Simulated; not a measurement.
## Single-point calculation of ZnO2

The run: single-point calculation of ZnO2 (R-3, 12 atoms in the cell). Method and program: DFT LDA, scalar-relativistic, plane waves, PAW, PAW set soft_1, no spin polarisation.

The structure derives from a Materials Project entry. Figures and captions count atoms from 1; the log counts them from 0 in places.

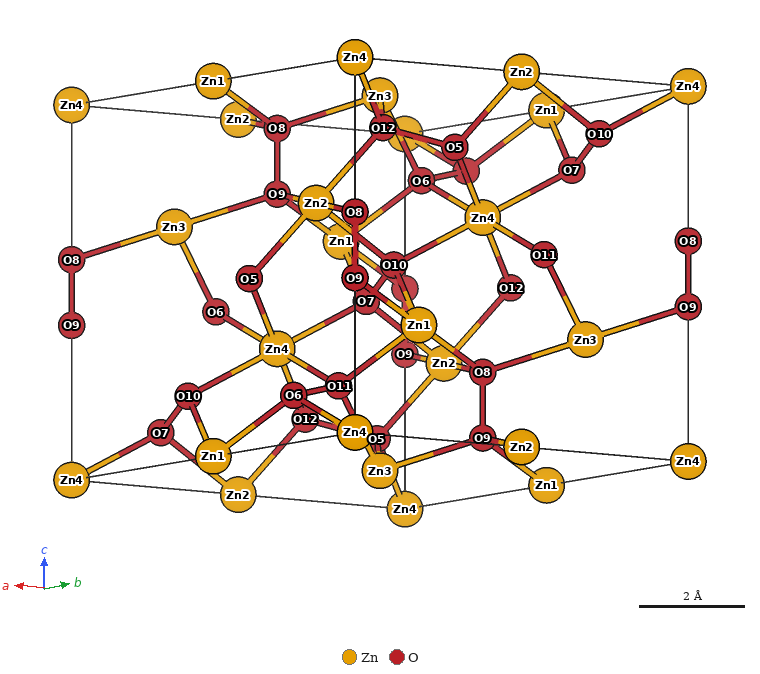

Fig. 1: The structure as given in the input (ball-and-stick view of the cell 3 times as large as that of the calculation, set on its symmetry axes, seen at an oblique angle; atoms are numbered from 1 in the order of the input). An atom can appear more than once, as a periodic image. Near neighbours in the periodic cell (some may lie outside the picture): Zn has 6 O at 1.94 to 2.08 Å; O has 1 O at 1.29 to 1.46 Å and 3 Zn at 1.94 to 2.08 Å.

## Input
```yaml
crystal:
  lattice:
    - [4.6802078425, -0.2079078543, -0.2079078543]
    - [-0.2079078543, 4.6802078425, -0.2079078543]
    - [-0.2079078543, -0.2079078543, 4.6802078425]
  atoms:
    - { symbol: Zn, position: [0.0, 0.5, 0.5] }
    - { symbol: Zn, position: [0.5, 0.5, 0.0] }
    - { symbol: Zn, position: [0.5, 0.0, 0.5] }
    - { symbol: Zn, position: [0.0, 0.0, 0.0] }
    - { symbol: O, position: [0.4124106084, 0.0875893916, 0.9124106084] }
    - { symbol: O, position: [0.0875893916, 0.9124106084, 0.4124106084] }
    - { symbol: O, position: [0.9124106084, 0.4124106084, 0.0875893916] }
    - { symbol: O, position: [0.5875893916, 0.5875893916, 0.5875893916] }
    - { symbol: O, position: [0.4124106084, 0.4124106084, 0.4124106084] }
    - { symbol: O, position: [0.0875893916, 0.5875893916, 0.9124106084] }
    - { symbol: O, position: [0.9124106084, 0.0875893916, 0.5875893916] }
    - { symbol: O, position: [0.5875893916, 0.9124106084, 0.0875893916] }
basis:
  ecutwfc: 520.0
kpoints:
  mp_grid: { grid: [6, 6, 6] }
hamiltonian:
  xc: lda
  pseudopotentials: { kind: paw, paw: { folder: soft_1 } }
scf:
  occupations: { method: gaussian, width: 0.05 }
output:
  forces: true
  stress: true
  eigenvalues: true
  write_density: true
  write_potential: true
  elf: true
  volumetric_format: npy
```

Hardware: 4 threads of Arm Neoverse V1, 24 GiB of memory available, shared host.

Launched with:
```bash
dft run input.yaml --threads 4 --pin off --max-ram 8192MiB --backend cpu --events-out ev --progress --plain --runs-dir out
```

## Log
```
Warning: [file] the record states the generating functional pbe (its physics header spells it `PBE`), which answers neither for hamiltonian.xc's functional nor for the lda family's — results may be inconsistent (PPs are generated against a specific XC)
Warning: [file] the record states the generating functional pbe (its physics header spells it `PBE`), which answers neither for hamiltonian.xc's functional nor for the lda family's — results may be inconsistent (PPs are generated against a specific XC)
Engine: dft, aarch64-unknown-linux-gnu
Pseudopotentials: kind: paw
Pseudopotential: Zn, paw, valence charge 12, recommended cutoff 420 eV (normal), [file]
Pseudopotential: O, paw, valence charge 6, recommended cutoff 420 eV (normal), [file]
Functional definition: SPW92
  exchange = slater_x
  correlation = pw_c
Crystal: 12 atoms, lattice volume = 101.892 Å³
Basis set: ecut = 520 eV, 2757 PW (Γ)
Bands: 60, of which v1, the nominal top of the filled ones, is band 48 counted from 1 (47 counted from 0)
Symmetry: 6 space group operations
Space group: R-3 (ITA 148), of the structure as read, at distance tolerance 4.7e-5 Å
k-points: 40 of 216
Non-local potential: Zn, projectors of the file, l = 0: 2, l = 1: 2, l = 2: 3, l = 3: 1
Non-local potential: O, projectors of the file, l = 0: 2, l = 1: 2, l = 2: 1
PAW form: soft (Blöchl's): semilocal exchange-correlation on the pseudo side does not see the compensation charge
PAW frozen core: Zn, regenerated for the run's functional, and the local potential with it (the file was generated under x = pbe(κ = 0.804, μ = 0.2195149727645171), c = pbe(β = 0.06672455060314922))
PAW frozen core: O, regenerated for the run's functional, and the local potential with it (the file was generated under x = pbe(κ = 0.804, μ = 0.2195149727645171), c = pbe(β = 0.06672455060314922))
PAW one-centre angular grid: Zn, 590 points (default); XC on 64 Gauss nodes
PAW one-centre angular grid: O, 110 points (default); XC on 64 Gauss nodes
Initial density: superposition of atomic densities (chi_scale 0.1, normalization cell, long waves kept (reshape's long-wave potential 0.00 eV rms))
Initial wavefunctions: pseudopotential atomic-orbital guess
Functional: x = slater, c = lda
SCF iter   1: F=—  HF=-17423.204200 eV  |F-HF|=—  |Δ(HF+E_count)|=         —  Δρ=1.89e-1  dr2=2.13e1  ethr=3.10e-3  ⟨swp⟩=6.4  Hψ=10427  notcnv=0  defer=26
preconditioner: auto → Resta (q_TF=auto, 2.701 Å⁻¹)  ε∞=6.0  [insulator: Δε(μ)=2.529 eV  Ē_g=16.107 eV  σ=0.050 eV  W_gap=1.00  n_scr=26 (ndim 8)  ℏωp=36.0 eV  f_vac=0.000  D(μ)=0.00/eV (n_scr^D=0)  ε∞_Penn≈6.0]
SCF iter   2: F=—  HF=-17416.528595 eV  |F-HF|=—  |Δ(HF+E_count)|=    6.68e0  Δρ=6.73e-2  dr2=2.82e0  ethr=3.10e-3  ⟨swp⟩=3.9  Hψ=6142  notcnv=0  defer=257
SCF iter   3: F=—  HF=-17415.111552 eV  |F-HF|=—  |Δ(HF+E_count)|=    1.42e0  Δρ=3.21e-2  dr2=8.03e-1  ethr=2.94e-3  ⟨swp⟩=2.0  Hψ=4453  notcnv=0  defer=260
SCF iter   4: F=—  HF=-17414.891222 eV  |F-HF|=—  |Δ(HF+E_count)|=   2.20e-1  Δρ=1.54e-2  dr2=8.23e-2  ethr=8.37e-4  ⟨swp⟩=3.0  Hψ=4130  notcnv=0  defer=260
SCF iter   5: F=—  HF=-17414.940876 eV  |F-HF|=—  |Δ(HF+E_count)|=   4.97e-2  Δρ=3.95e-3  dr2=9.23e-3  ethr=8.57e-5  ⟨swp⟩=2.3  Hψ=4521  notcnv=0  defer=258
SCF iter   6: F=—  HF=-17414.936980 eV  |F-HF|=—  |Δ(HF+E_count)|=   3.90e-3  Δρ=1.39e-3  dr2=1.03e-3  ethr=9.61e-6  ⟨swp⟩=2.0  Hψ=3694  notcnv=0  defer=258
SCF iter   7: F=—  HF=-17414.937029 eV  |F-HF|=—  |Δ(HF+E_count)|=   4.92e-5  Δρ=6.18e-4  dr2=2.16e-4  ethr=1.07e-6  ⟨swp⟩=2.0  Hψ=3546  notcnv=0  defer=258
SCF iter   8: F=—  HF=-17414.936978 eV  |F-HF|=—  |Δ(HF+E_count)|=   5.15e-5  Δρ=1.57e-4  dr2=1.97e-5  ethr=2.25e-7  ⟨swp⟩=2.0  Hψ=3638  notcnv=0  defer=258
SCF iter   9: F=—  HF=-17414.936976 eV  |F-HF|=—  |Δ(HF+E_count)|=   1.95e-6  Δρ=2.22e-5  dr2=5.89e-7  ethr=2.05e-8  ⟨swp⟩=2.4  Hψ=3939  notcnv=0  defer=258
SCF iter  10: F=-17414.936976 eV  HF=-17414.936976 eV  |F-HF|=2.16e-8  |Δ(HF+E_count)|=   4.04e-8  Δρ=4.95e-6  dr2=3.72e-8  ethr=1.04e-10  ⟨swp⟩=18.3  Hψ=21253  notcnv=0
SCF 1 converged in 10 iterations: F = -17414.936976 eV  dr2 = 3.72e-8
  greatest PAW one-centre occupation: 0.996 electrons in one spin orbital (limit 2), on the Zn atom at site 0 (counted from 0), in its partial waves of l = 2
```

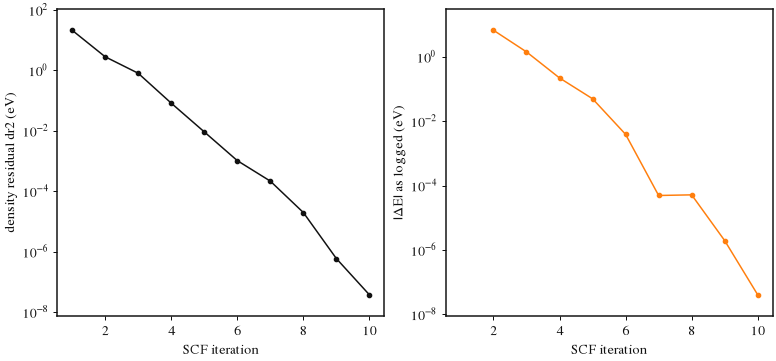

Fig. 2: Convergence of the self-consistent field: density residual dr2 and size of the energy change against the SCF iteration. The residual falls at every step.

```
SCF converged after 10 iterations
Free energy (F): -17414.936976 eV
Harris-Foulkes:  -17414.936976 eV  (|F-HF|=2.16e-8)
Internal energy: -17414.936976 eV  (E = F + TS)
E sigma→0 (E₀):  -17414.936976 eV
Fermi energy:    11.976150 eV
--- Per-component energies (eV) ---
  E_band       = 284.565743
  E_kinetic    = 1943.766709
  E_local      = -8940.591673  (includes V_loc(G=0)·N_el)
  E_nonlocal   = 3760.125719
  E_hartree    = 3258.886433
  E_xc         = -873.575492
  E_vxc        = -929.942860  (∫ρ·V_xc dr)
  E_paw        = -8528.586721  (= ΣΔE_a)
  E_vpaw       = -2066.563473  (= ΣTr[D̂ρ^β])
  E_aug_tail   = 0.002035  (compensation charges beyond the density's cutoff)
  E_ewald      = -8041.967931
  E_core_change = 7.003946  (= ΣΔE_core)
  E_smearing   = -0.000000  (= −TS)
  E_closure    = -0.000000  (closes the sum)
  Σ components = -17414.936976   (vs F -17414.936976, Δ=0.00e0)
--- Forces (eV/Å), atoms counted from 1 ---
  atom   1  Zn     0.00000000    -0.00000000    -0.00000000
  atom   2  Zn     0.00000000     0.00000000     0.00000000
  atom   3  Zn     0.00000000     0.00000000     0.00000000
  atom   4  Zn     0.00000000     0.00000000    -0.00000000
  atom   5  O     -0.03963903    -1.07192921     0.02042760
  atom   6  O     -1.07192921     0.02042760    -0.03963903
  atom   7  O      0.02042760    -0.03963903    -1.07192921
  atom   8  O      3.68624100     3.68624100     3.68624100
  atom   9  O     -3.68624100    -3.68624100    -3.68624100
  atom  10  O     -0.02042760     0.03963903     1.07192921
  atom  11  O      1.07192921    -0.02042760     0.03963903
  atom  12  O      0.03963903     1.07192921    -0.02042760
  max |Σ_I F_I| component: 1.17e-15 eV/Å
--- Stress (GPa, compression-positive) ---
       20.402553      12.609667      12.609667
       12.609667      20.402553      12.609667
       12.609667      12.609667      20.402553
  P = ⅓ Tr σ = 20.4026 GPa (204.026 kbar)
--- Band table (eV; the first three rows and the last of 40) ---
  k-point 0: bands = ["-14.0160", "-12.5652", "-11.7968", "-11.7968", "-5.8740", "-5.8740", "-5.6668", "-4.0165", "1.6818", "1.6818", "1.7746", "2.1610", "2.6496", "2.6496", "3.1357", "3.8564", "3.8564", "3.9098", "3.9098", "4.0312", "4.2075", "4.2075", "4.6972", "4.8787", "4.8787", "4.8842", "4.8842", "4.9625", "4.9652", "4.9652", "5.1261", "5.2148", "5.2148", "5.3032", "5.3032", "5.3256", "5.5578", "5.6491", "5.7685", "5.7685", "7.2538", "7.5921", "7.5921", "10.4348", "10.4348", "10.5114", "11.1278", "11.1278", "13.5402", "13.5402", "13.6149", "14.3661", "17.4011", "18.1336", "18.5887", "18.5887", "20.8279", "20.8279", "21.7596", "21.9978"]
  k-point 1: bands = ["-13.9956", "-12.5317", "-11.8450", "-11.7849", "-5.8961", "-5.8750", "-5.6989", "-4.0423", "1.5663", "1.6204", "1.7287", "2.0667", "2.6365", "2.7490", "3.1123", "3.4179", "3.6483", "3.8753", "4.0460", "4.0786", "4.1292", "4.3515", "4.4266", "4.7090", "4.8260", "4.9128", "4.9550", "5.1084", "5.1392", "5.2211", "5.2263", "5.2532", "5.3024", "5.3052", "5.3592", "5.4587", "5.6663", "5.8329", "5.8852", "6.1082", "7.2857", "7.6567", "7.7761", "10.2182", "10.3211", "10.4491", "10.8505", "11.1054", "13.2061", "13.4870", "13.6084", "14.8281", "17.3397", "18.0394", "18.4686", "18.5921", "20.6678", "20.8398", "21.4529", "21.6328"]
  k-point 2: bands = ["-13.9538", "-12.4431", "-11.9643", "-11.7609", "-5.9468", "-5.8681", "-5.7644", "-4.0904", "1.2998", "1.3968", "1.7482", "1.9296", "2.5639", "2.9103", "3.0633", "3.2723", "3.4863", "3.6903", "3.9338", "3.9951", "4.1806", "4.3550", "4.4863", "4.6304", "4.8625", "4.9363", "4.9597", "5.1248", "5.1397", "5.2653", "5.2874", "5.3303", "5.3626", "5.4322", "5.5108", "5.5954", "5.9240", "6.0261", "6.3745", "7.0430", "7.2196", "8.1254", "8.3618", "9.4884", "9.8653", "10.2483", "10.4208", "11.0566", "12.9577", "13.3248", "13.5862", "15.4503", "17.0776", "17.9167", "18.2166", "18.5410", "20.1424", "20.7008", "21.0907", "21.4252"]
  k-point 39: bands = ["-13.8612", "-12.0569", "-12.0569", "-11.7861", "-6.2582", "-6.2582", "-6.1670", "-4.4481", "1.4771", "1.6011", "1.6011", "2.0351", "2.6310", "2.7586", "2.7586", "2.8583", "2.8583", "2.8832", "3.1349", "3.1349", "4.9815", "4.9815", "5.0257", "5.0327", "5.0327", "5.1581", "5.2125", "5.2125", "5.2779", "5.3547", "5.3547", "5.4214", "6.4851", "6.4851", "6.5118", "6.7585", "7.3788", "7.3788", "7.5231", "7.7734", "7.7734", "7.9446", "8.1709", "8.1709", "8.1822", "8.1822", "9.2678", "9.2678", "13.8686", "13.8686", "14.0739", "16.7861", "17.2099", "17.9617", "17.9617", "18.0047", "18.2245", "18.3635", "18.3635", "18.9712"]
```

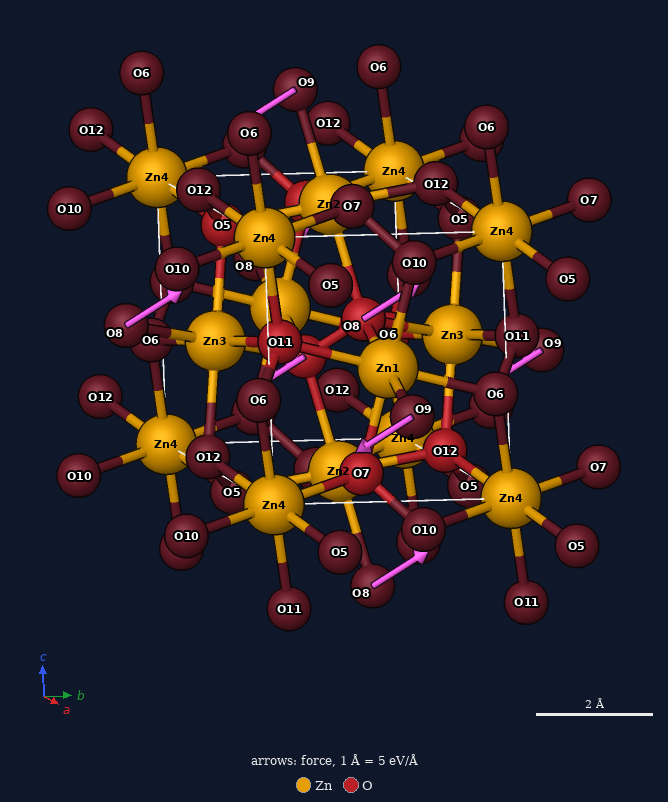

Fig. 3: Forces on the atoms as pink arrows (ball-and-stick view of the cell of the calculation, seen slightly off an axis; neighbours outside the cell are drawn fainter; atoms are numbered from 1 in the order of the input). The largest act on O8, O9 (6.38 eV/Å). The geometry is not a stationary point of this energy.

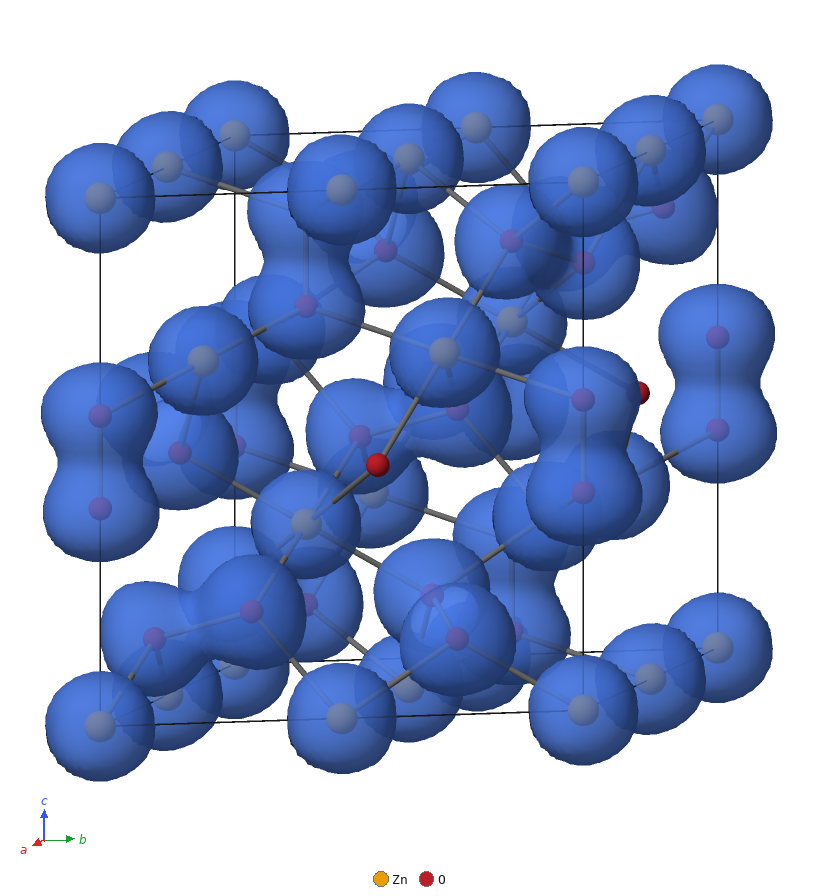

Fig. 4: Isosurface of the valence electron density at 0.8 e/Å³ (blue), seen slightly off an axis. Sticks mark near contacts. The outline is the cell set on symmetry axes. At this value the density breaks into separate islands; it holds about 75 % of the electrons treated as valence. It is pinched off along the Zn–O (1.94 Å) and Zn–O (2.03 Å) contacts. On the grid the lowest density along these lines, outside the cores, is 2.8 e/Å³ (O–O, 1.29 Å), 0.65 e/Å³ (Zn–O, 1.94 Å), 1.8 e/Å³ (O–O, 1.46 Å) and 0.54 e/Å³ (Zn–O, 2.03 Å). In a PAW calculation such maps are meaningful between the atoms, not at the nuclei.

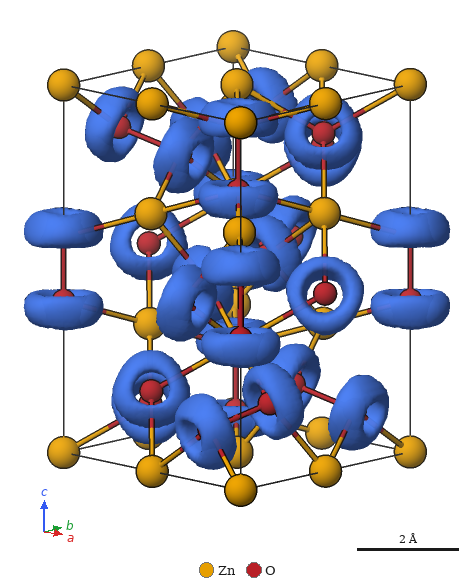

Fig. 5: Isosurface of the ELF at 0.8 (blue), seen at an oblique angle. Core shells and regions of very low density are left out. Sticks mark near contacts. The outline is the cell set on symmetry axes. Along the contacts the grid gives the following. Zn–O (1.94 Å): the ELF is about 0.25 at the midpoint.

## Results in brief

```tsv
quantity	value
outcome	converged
space group (tolerance 0.01 Å)	R-3 (148)
electrons treated	96
free energy	−17414.9370 eV
Fermi energy	11.976 eV
gap on the k-point mesh	1.70 eV
pressure	20.40 GPa
largest force (length of the vector)	6.385 eV/Å
wall time	9.8 s (CPU time 38 s)
peak memory	0.63 GiB
```

## Remarks

Warnings of the run: the PAW datasets were made with another functional. The cell is under a pressure of 20 GPa at this level, so it is not at its equilibrium volume.
